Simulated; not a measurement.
# CH5FSiZn: one molecule under many settings, part 2 of 2

Gaussian basis; the settings change from run to run. Earlier steps stand in the parts before.

## Step 6: wPBEh/def2-TZVP

Set apart from the defaults: unrestricted orbitals, atoms shaken by 0.15 Å, a grid of angular degree 47.

File in.yaml:

```yaml
crystal:
  periodic: [false, false, false]
  atoms:
    - {symbol: C, position_ang: [-0.583979, 1.266797, -0.499737]}
    - {symbol: Si, position_ang: [-0.103333, -0.165769, 0.688368]}
    - {symbol: Zn, position_ang: [1.399895, -1.722239, -0.114109]}
    - {symbol: F, position_ang: [2.507254, -2.896398, -0.898334]}
    - {symbol: H, position_ang: [-1.383130, 0.812086, -1.427116]}
    - {symbol: H, position_ang: [-1.478035, 1.684158, -0.251641]}
    - {symbol: H, position_ang: [0.123900, 1.709435, -0.975787]}
    - {symbol: H, position_ang: [-1.581553, -1.054926, 1.353016]}
    - {symbol: H, position_ang: [0.373709, 0.700607, 2.080385]}
basis:
  gaussian: {orbitals: def2-TZVP, final_grid: {core_spheres: 20, valence_spheres: 16, degree: 47}}
magnetization: {spin_polarized: true, initial_magnetization: 0}
hamiltonian: {xc: {name: wPBEh}}
output: {forces: true}
```

The run is started by

```bash
$ dft run in.yaml --threads 4 --pin off --events-out ev --progress --plain --max-ram 10444MiB
```

Output (excerpt; [...] marks lines left out):

```text
Functional definition: wPBEh
  name "wPBEh"
  cite "Heyd, Scuseria & Ernzerhof, J. Chem. Phys. 118, 8207 (2003) doi:10.1063/1.1564060"
  cite "Krukau, Vydrov, Izmaylov & Scuseria, J. Chem. Phys. 125, 224106 (2006) doi:10.1063/1.2404663"
  cite "Heyd & Scuseria, J. Chem. Phys. 120, 7274 (2004) doi:10.1063/1.1668634"
  cite "Ernzerhof & Perdew, J. Chem. Phys. 109, 3313 (1998) doi:10.1063/1.476928"
  cite "Perdew, Burke & Ernzerhof, Phys. Rev. Lett. 77, 3865 (1996) doi:10.1103/PhysRevLett.77.3865"
  parent pbe
[...]
1365 factors; their error is unknown
79 factors; integrals over basis functions are off by at most 5.2e-6 eV
[...]
mean field -60120.18065982 eV, -2209.3758883262 hartree, gradient 1.4e-5 eV, S^2 0.000000; 0 other end points of the search recorded, 0 dependent functions left out
[...]
reference -60120.18071239 eV, -2209.3758902584 hartree; 32, 32 occupied and 145, 145 virtual orbitals, 1365 factors
Total energy: -60120.18071239 eV, -2209.3758902584 hartree
Atom 0 at    -0.583979     1.266797    -0.499737 Å, force    -5.513468    -7.242163    -0.648149 eV/Å
Atom 1 at    -0.103333    -0.165769     0.688368 Å, force    -2.096950     1.026273     2.788641 eV/Å
Atom 2 at     1.399895    -1.722239    -0.114109 Å, force     0.564247    -0.541212    -0.448185 eV/Å
Atom 3 at     2.507254    -2.896398    -0.898334 Å, force    -0.428586     0.449034     0.373957 eV/Å
Atom 4 at    -1.383130     0.812086    -1.427116 Å, force     2.895893     0.175360     1.690056 eV/Å
Atom 5 at    -1.478035     1.684158    -0.251641 Å, force    -1.697946     2.717915     2.069128 eV/Å
Atom 6 at     0.123900     1.709435    -0.975787 Å, force     4.365257     3.426691    -2.716924 eV/Å
Atom 7 at    -1.581553    -1.054926     1.353016 Å, force     2.307115     1.419665    -1.257938 eV/Å
Atom 8 at     0.373709     0.700607     2.080385 Å, force    -0.395563    -1.431563    -1.850585 eV/Å
Dipole moment:    -0.342570     0.463525     0.032640 e Å
```

Wall time 2.8 s (4 threads of AMD EPYC 9R45, shared host); peak memory 0.71 GiB.

Largest force 9.125 eV/Å, dipole 2.77 D, ⟨S²⟩ 0.000.

## Step 7: revPBE/STO-3G

Options: density fitting with def2-universal-jkfit, the search for lower states set to off.

File in.yaml:

```yaml
crystal:
  periodic: [false, false, false]
  atoms:
    - {symbol: C, position_ang: [-0.696531, 1.088526, -0.513400]}
    - {symbol: Si, position_ang: [-0.095835, -0.192940, 0.723465]}
    - {symbol: Zn, position_ang: [1.451353, -1.696106, -0.189435]}
    - {symbol: F, position_ang: [2.615794, -2.825234, -0.883572]}
    - {symbol: H, position_ang: [-1.190736, 0.612441, -1.362508]}
    - {symbol: H, position_ang: [-1.411586, 1.763361, -0.037352]}
    - {symbol: H, position_ang: [0.133829, 1.685877, -0.894824]}
    - {symbol: H, position_ang: [-1.254500, -0.968931, 1.250643]}
    - {symbol: H, position_ang: [0.536712, 0.486709, 1.889884]}
basis:
  gaussian: {orbitals: STO-3G, fitting: {mean_field: def2-universal-jkfit}}
hamiltonian: {xc: {name: revPBE}}
scf: {lower_state_search: off}
```

Launched as before.

Output (excerpt; [...] marks lines left out):

```text
Functional definition: revPBE
  name "revPBE"
  cite "Zhang & Yang, Phys. Rev. Lett. 80, 890 (1998) doi:10.1103/PhysRevLett.80.890"
  cite "Perdew, Burke & Ernzerhof, Phys. Rev. Lett. 77, 3865 (1996) doi:10.1103/PhysRevLett.77.3865"
[...]
634 factors; integrals over basis functions are off by at most 1.6e-2 eV
[...]
mean field -59417.70762566 eV, -2183.5604804743 hartree, gradient 3.8e-6 eV, S^2 0.000000; 0 other end points of the search recorded, 0 dependent functions left out
reference -59417.70765461 eV, -2183.5604815381 hartree; 32, 32 occupied and 10, 10 virtual orbitals, 634 factors
Total energy: -59417.70765461 eV, -2183.5604815381 hartree
Checks for a lower state left out: stability, starts, cluster_reference, orbital_swaps, neighbouring_geometries, increment
```

Wall time 0.3 s (4 threads of AMD EPYC 9R45, shared host).

## Step 8: wB97X-V/6-31G

This run has coordinates scaled by 1.05, finite nuclei, the search for lower states set to light.

File in.yaml:

```yaml
crystal:
  periodic: [false, false, false]
  atoms:
    - {symbol: C, position_ang: [-0.731357, 1.142952, -0.539070]}
    - {symbol: Si, position_ang: [-0.100627, -0.202587, 0.759639]}
    - {symbol: Zn, position_ang: [1.523920, -1.780911, -0.198907]}
    - {symbol: F, position_ang: [2.746584, -2.966496, -0.927751]}
    - {symbol: H, position_ang: [-1.250273, 0.643063, -1.430634]}
    - {symbol: H, position_ang: [-1.482165, 1.851529, -0.039220]}
    - {symbol: H, position_ang: [0.140520, 1.770171, -0.939565]}
    - {symbol: H, position_ang: [-1.317225, -1.017377, 1.313175]}
    - {symbol: H, position_ang: [0.563548, 0.511044, 1.984378]}
basis:
  gaussian: {orbitals: 6-31G, nuclear_model: gaussian}
hamiltonian: {xc: {name: wB97X-V}}
scf: {lower_state_search: light}
output: {forces: true}
```

Same command.

Output (excerpt; [...] marks lines left out):

```text
Functional definition: wB97X-V
  name "wB97X-V"
  cite "Mardirossian & Head-Gordon, Phys. Chem. Chem. Phys. 16, 9904 (2014) doi:10.1039/C3CP54374A"
  cite "Becke, J. Chem. Phys. 107, 8554 (1997) doi:10.1063/1.475007"
  cite "Vydrov & Van Voorhis, J. Chem. Phys. 133, 244103 (2010) doi:10.1063/1.3521275"
[...]
      + integral(e_c_pw_opposite_spin*poly(b97_u_opposite, cos0, cos1)) + vv10(b, c)
794 factors; integrals over basis functions are off by at most 2.6e-4 eV
253 factors; integrals over basis functions are off by at most 2.0e-5 eV
[...]
mean field -60115.50012534 eV, -2209.2038818567 hartree, gradient 2.0e-5 eV, S^2 0.000000; 0 other end points of the search recorded, 0 dependent functions left out
[...]
reference -60115.50012295 eV, -2209.2038817690 hartree; 32, 32 occupied and 38, 38 virtual orbitals, 794 factors
Total energy: -60115.50012295 eV, -2209.2038817690 hartree
Atom 0 at    -0.731357     1.142952    -0.539070 Å, force    -0.278646     0.532534    -0.440005 eV/Å
Atom 1 at    -0.100627    -0.202587     0.759639 Å, force     0.144487    -0.189849     0.027414 eV/Å
Atom 2 at     1.523920    -1.780911    -0.198907 Å, force     0.694820    -0.662829    -0.441355 eV/Å
Atom 3 at     2.746584    -2.966496    -0.927751 Å, force    -1.351284     1.308988     0.808995 eV/Å
Atom 4 at    -1.250273     0.643063    -1.430634 Å, force     0.690546     0.650083     1.206243 eV/Å
Atom 5 at    -1.482165     1.851529    -0.039220 Å, force     1.009080    -0.949288    -0.678479 eV/Å
Atom 6 at     0.140520     1.770171    -0.939565 Å, force    -1.153598    -0.845076     0.555792 eV/Å
Atom 7 at    -1.317225    -1.017377     1.313175 Å, force     0.677525     0.528843    -0.320990 eV/Å
Atom 8 at     0.563548     0.511044     1.984378 Å, force    -0.432930    -0.373406    -0.717613 eV/Å
Dipole moment:    -0.392639     0.436612     0.107114 e Å
```

Run time: 1.7 s. Hardware: 4 threads of AMD EPYC 9R45, shared host.

Largest force 2.048 eV/Å, dipole 2.87 D.

## Step 9: PBEsol/cc-pVTZ

Set apart from the defaults: unrestricted orbitals, high accuracy.

File in.yaml:

```yaml
crystal:
  periodic: [false, false, false]
  atoms:
    - {symbol: C, position_ang: [-0.696531, 1.088526, -0.513400]}
    - {symbol: Si, position_ang: [-0.095835, -0.192940, 0.723465]}
    - {symbol: Zn, position_ang: [1.451353, -1.696106, -0.189435]}
    - {symbol: F, position_ang: [2.615794, -2.825234, -0.883572]}
    - {symbol: H, position_ang: [-1.190736, 0.612441, -1.362508]}
    - {symbol: H, position_ang: [-1.411586, 1.763361, -0.037352]}
    - {symbol: H, position_ang: [0.133829, 1.685877, -0.894824]}
    - {symbol: H, position_ang: [-1.254500, -0.968931, 1.250643]}
    - {symbol: H, position_ang: [0.536712, 0.486709, 1.889884]}
basis:
  gaussian: {orbitals: cc-pVTZ}
magnetization: {spin_polarized: true, initial_magnetization: 0}
hamiltonian: {xc: {name: PBEsol}}
accuracy: high
output: {forces: true}
```

Same command.

Output (excerpt; [...] marks lines left out):

```text
Functional definition: PBEsol
  name "PBEsol"
  cite "Perdew et al., Phys. Rev. Lett. 100, 136406 (2008) doi:10.1103/PhysRevLett.100.136406"
  cite "Perdew, Burke & Ernzerhof, Phys. Rev. Lett. 77, 3865 (1996) doi:10.1103/PhysRevLett.77.3865"
  parent pbesol
[...]
3975 factors; integrals over basis functions are off by at most 1.7e-8 eV
[...]
mean field -60056.37008955 eV, -2207.0308931213 hartree, gradient 9.4e-8 eV, S^2 0.000000; 0 other end points of the search recorded, 0 dependent functions left out
[...]
reference -60056.37009448 eV, -2207.0308933025 hartree; 32, 32 occupied and 200, 200 virtual orbitals, 3975 factors
Total energy: -60056.37009448 eV, -2207.0308933025 hartree
Atom 0 at    -0.696531     1.088526    -0.513400 Å, force     0.068751    -0.122351     0.082893 eV/Å
Atom 1 at    -0.095835    -0.192940     0.723465 Å, force     0.261602    -0.203454    -0.269372 eV/Å
Atom 2 at     1.451353    -1.696106    -0.189435 Å, force     0.031836    -0.032775    -0.016989 eV/Å
Atom 3 at     2.615794    -2.825234    -0.883572 Å, force    -0.197970     0.192191     0.118456 eV/Å
Atom 4 at    -1.190736     0.612441    -1.362508 Å, force    -0.130882    -0.125816    -0.227033 eV/Å
Atom 5 at    -1.411586     1.763361    -0.037352 Å, force    -0.192762     0.176646     0.140159 eV/Å
Atom 6 at     0.133829     1.685877    -0.894824 Å, force     0.221255     0.159265    -0.102184 eV/Å
Atom 7 at    -1.254500    -0.968931     1.250643 Å, force    -0.174506    -0.138644     0.086029 eV/Å
Atom 8 at     0.536712     0.486709     1.889884 Å, force     0.112674     0.094937     0.188041 eV/Å
Dipole moment:    -0.415919     0.474402     0.085971 e Å
```

Run time: 7.5 s. Hardware: 4 threads of AMD EPYC 9R45, shared host; peak memory 1.4 GiB.

Largest force 0.427 eV/Å, dipole 3.06 D, ⟨S²⟩ 0.000.

## Step 10: All runs side by side

| level | charge | multiplicity | geometry | functions | energy (eV) | time |
| --- | --- | --- | --- | --- | --- | --- |
| PBEsol/def2-TZVP | 0 | 1 | shaken | 177 | -60055.038 | 2 s |
| r2SCANh/def2-TZVPD | 1 | 2 | relaxed | 216 | -60122.475 | 6.5 s |
| HF/STO-3G | 0 | 3 | relaxed | 42 | -59357.606 | 2.8 s |
| PBE0/cc-pVTZ | 0 | 1 | relaxed | 232 | -60123.194 | 2.8 s |
| wPBEh/def2-TZVP | 0 | 1 | shaken | 177 | -60120.181 | 2.8 s |
| revPBE/STO-3G | 0 | 1 | relaxed | 42 | -59417.708 | 0.3 s |
| wB97X-V/6-31G | 0 | 1 | scaled | 70 | -60115.500 | 1.7 s |
| PBEsol/cc-pVTZ | 0 | 1 | relaxed | 232 | -60056.370 | 7.5 s |

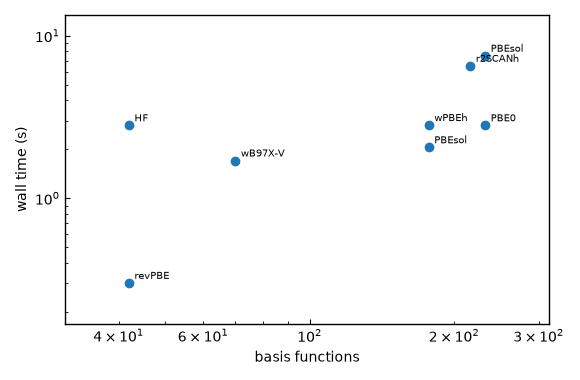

Wall time against the number of basis functions (shared host).

## Step 11: Results

The summary covers parts 1 to 2.

```
                                         quantity                  value
                                             runs                      8
                                         quickest   revPBE/STO-3G, 0.3 s
                                          slowest  PBEsol/cc-pVTZ, 7.5 s
spread of total energies, same state and geometry               705.5 eV
                  dipole, same state and geometry         3.05 to 3.06 D
```

PBEsol/cc-pVTZ took 25 times as long as revPBE/STO-3G. The jobs differ in tasks and options as well as level. Total energies at one charge and spin differ by 705 eV between levels, so only differences within one level mean anything. At the PBE0-D4/def2-TZVP geometry and in the same state, the sound runs without point charges leave forces up to 0.43 eV/Å (PBEsol/cc-pVTZ), against 9.1 eV/Å where the atoms were moved.
